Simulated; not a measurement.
# Where H_i (6-fold void) puts its levels in the gap of KSbO3 (R-3), part 2 of 2

Aim: at which Fermi levels does H_i (6-fold void) in KSbO3 (R-3) change its charge? The model is a cell of 40 host atoms with 1 H put in.

Place-levels on LDA runs: charge-transition levels and formation energies with image-charge correction and potential alignment at the atomic sites; PAW set soft_1.

So far. Step 7 (place-levels, LDA, cutoff 380): Under LDA the gap is 3.02 eV, (+1/0) 4.42 (outside the gap), (0/−1) 2.99 eV; the stage before (LDA) gave a gap of 3.01 eV and levels within 0.00 eV of these.

### Step 8. place-levels, LDA, cutoff 460

The input, qm1.s4/input.yaml:

```yaml
crystal:
  checkpoint: "../qm1.relax.run"
  host: checkpoint
total_charge: -1
basis:
  ecutwfc: 460
  xc_grid: 2
hamiltonian:
  xc: lda
  pseudopotentials: { kind: paw, paw: { folder: soft_1 }, xc_functional: pbe }
kpoints:
  mp_grid: { grid: [1, 1, 1], shift: [0.25, 0.25, 0.25] }
scf:
  occupations: { method: fixed }
  max_iter: 60
output:
  forces: true
  eigenvalues: true
  charged_corrections:
    epsilon: [3.48, 3.48, 2.84]
    static_epsilon: [8.11, 8.11, 5.57]
    defect_position: [1.0, 0.0, 0.0]
checkpoint:
  write: "../qm1.s4.run"
  compress: false
  write_wavefunctions: false
  write_every: 100000
```

Run time: 7.7 s. Hardware: 4 threads of Intel Xeon Platinum 8488C (Sapphire Rapids), shared host; peak memory 1.1 GiB.

The input, levels.s4.yaml:

```yaml
host:
  run: host.s4.run
  levels_from: { run: edges.s4.run }
states: [qm1.s4.run, q0_M1.s4.run, qp1.s4.run]
geometry_from:
  qm1.s4.run: qm1.relax.run
  q0_M1.s4.run: q0_M1.relax.run
  qp1.s4.run: qp1.relax.run
  host.s4.run: host.relax.run
```

Started as:

```bash
$ dft place-levels levels.s4.yaml -- --threads 4 --pin off --max-ram 15073MiB
```

Numbers of over 12 decimals in the logs are rounded to 6 here.

The log of the run:

```text
(+1/0) 4.430 eV above the valence edge, in the conduction band; not on the lower envelope
[...]
edges by lda of host.levels_from (edges.s4.run), its mesh sampled to repeats of 32.16 Å (the valence edge +0.048 eV and the conduction edge -0.411 eV from those of the host's own run), gap 3.023 eV; the host is sampled to repeats of 10.11 Å
[... the lines on each state left out ...]
```

Wall time 0.17 s (4 threads).

Under LDA the gap is 3.02 eV, (+1/0) 4.43 (outside the gap), (0/−1) 3.00 eV; the stage before (LDA) gave a gap of 3.02 eV and levels within 0.01 eV of these.

### Step 9. place-levels, LDA, cutoff 520

qm1.s5/input.yaml, as its differences from qm1.s4/input.yaml of step 8:

```diff
@@ -5,3 +5,3 @@
 basis:
-  ecutwfc: 460
+  ecutwfc: 520
   xc_grid: 2
@@ -23,3 +23,3 @@
 checkpoint:
-  write: "../qm1.s4.run"
+  write: "../qm1.s5.run"
   compress: false
```

It took 8 s on 4 threads; peak memory 1.2 GiB; 28 s of CPU time.

The input, levels.s5.yaml:

```yaml
host:
  run: host.s5.run
states: [qm1.s5.run, q0_M1.s5.run, qp1.s5.run]
geometry_from:
  qm1.s5.run: qm1.relax.run
  q0_M1.s5.run: q0_M1.relax.run
  qp1.s5.run: qp1.relax.run
  host.s5.run: host.relax.run
```

Started as:

```bash
$ dft place-levels levels.s5.yaml -- --threads 4 --pin off --max-ram 15073MiB
```

The log of the run:

```text
(+1/0) 4.428 eV above the valence edge, in the conduction band; not on the lower envelope
[...]
edges by lda, gap 3.021 eV; the host is sampled to repeats of 10.11 Å
[... the lines on each state left out ...]
```

It took 0.16 s on 4 threads.

Under LDA the gap is 3.02 eV, (+1/0) 4.43 (outside the gap), (0/−1) 2.99 eV; the stage before (LDA) gave a gap of 3.02 eV and levels within 0.00 eV of these.

### Step 10. Cost and result

Levels between neighbouring charges, in eV above each run's own valence top:

|  | gap (eV) | (+1/0) | (0/−1) | CPU time a state at this stage (restarts are quicker than cold starts) |
| --- | --- | --- | --- | --- |
| LDA, (¼, ¼, ¼) | 3.02 | 4.43 | 2.99 | 42 s |
| cutoff 250 eV | 2.88 | 4.28 | 2.91 | 17 s |
| cutoff 300 eV | 2.99 | 4.40 | 2.97 | 20 s |
| cutoff 350 eV | 3.01 | 4.42 | 2.99 | 24 s |
| cutoff 380 eV | 3.02 | 4.42 | 2.99 | 30 s |
| cutoff 460 eV | 3.02 | 4.43 | 3.00 | 35 s |
| cutoff 520 eV | 3.02 | 4.43 | 2.99 | 39 s |

Cost of the single points in the series (mean over the states), on Intel Xeon Platinum 8488C (Sapphire Rapids), shared host:

| setting | threads | wall time | peak memory (GiB) | SCF cycles | plane waves |
| --- | --- | --- | --- | --- | --- |
| cutoff 250 eV | 4 | 5.1 s | 0.91 | 13 | 5281 |
| cutoff 300 eV | 4 | 5.8 s | 1.1 | 13 | 6959 |
| cutoff 350 eV | 4 | 6.8 s | 1.3 | 13 | 8793 |
| cutoff 380 eV | 4 | 8.6 s | 1.4 | 13 | 9933 |
| cutoff 460 eV | 4 | 9.8 s | 1.6 | 13 | 13231 |
| cutoff 520 eV | 4 | 10 s | 1.9 | 13 | 15925 |

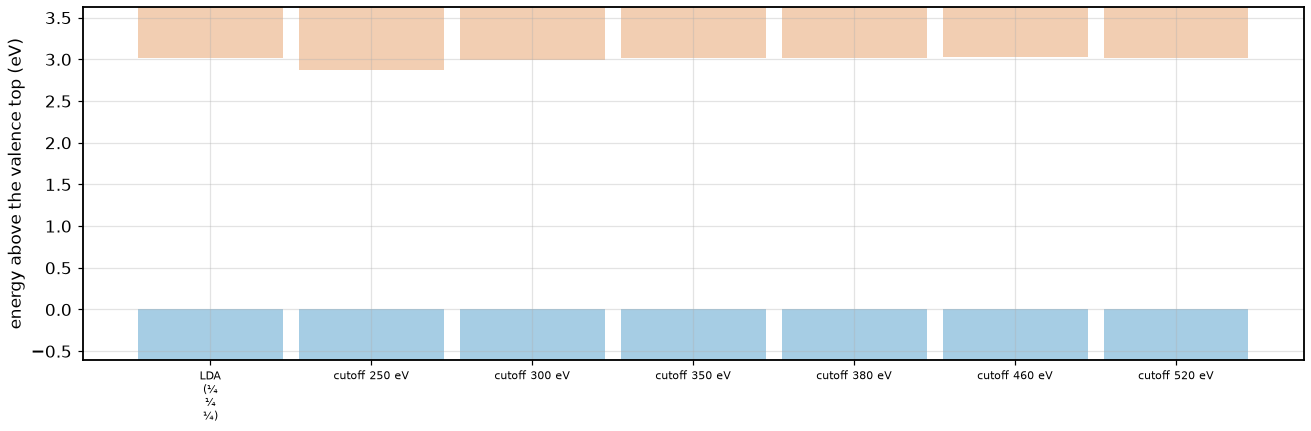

Levels between stable charges at each rung, each against its own band edges (shaded).

### Step 11. What came out

| Item | Value |
| --- | --- |
| gap of the host | 3.02 eV (LDA) |
| level (plus 1/0) | 4.43 eV above the valence top, past the conduction bottom, not a change between lowest states |
| level (0/minus 1) | 2.99 eV above the valence top, not a change between lowest states |
| lowest of the charges placed, just above the valence top (0.02 eV) | +1 |
| lowest of the charges placed, just below the conduction bottom (0.02 eV) | +1 |
| lowest formation energy at mid-gap of the charges run, elemental references | -0.74 eV |
| standing of these levels | doubtful, see below |

What this shows: Of the charges placed (−1, 0 and +1), +1 is the lowest from 0.02 eV above the valence top to 0.02 eV below the conduction bottom, a gap of 3.02 eV. A neutral run at a charged structure lies 1.29 eV below the neutral state placed. Unless it holds a band carrier, charge 0 isn't at its lowest here, and with that energy the steps would read (+1/0) 3.14 eV and (0/−1) 4.28 eV, which can change which charges are lowest. Charges above +1 were not placed, so these runs say nothing of levels that involve them. States placed: +1 at 0 μB; 0 at 1 μB; −1 at 0 μB. Other spin states or structures, where not listed, weren't placed. Against the last setting (cutoff 520 eV) the levels differ by up to 0.15 eV at cutoff 250 eV, 0.03 eV at cutoff 300 eV, 0.01 eV at cutoff 350 eV, 0.00 eV at cutoff 380 eV, 0.00 eV at cutoff 460 eV; coarse members of the series are not the defect's levels. At charge +1 the atom put in ends up to 1.6 Å from its starting place, so the name tells the start alone and the levels can join different sites. H is taken at its element; compounds, which aren't counted here, bound the chemical potentials and would shift these formation energies. Limits: one k-point off the zone centre stands for the whole zone; the images are only 6.7 Å apart; LDA makes the gap too small and tends to spread out bound carriers; where a gas molecule sets a chemical potential or the host's formation energy, its binding is uncorrected; spin–orbit coupling, which can matter with heavy atoms, is left out.

[Logs are printed without paths, hosts, clocks, repeated set-up lines and the standing remarks that a program may print on its own settings, such as how far it seeks lower states.]

[Hosts, paths, dates, database ids (printed as entryN), source tags and the programs' standing remarks are cut or masked in the printed files.]

[Where a table of states has a column of steps, it counts the stored structures, which are thinned; the runs took as many ionic steps or more.]

[A defect's name tells the site on which it was built; relaxed atoms can leave that site.]

[For some hosts the program warned that the k-mesh of the response run may be too coarse for force constants and the static dielectric constant; such warnings are not shown here.]
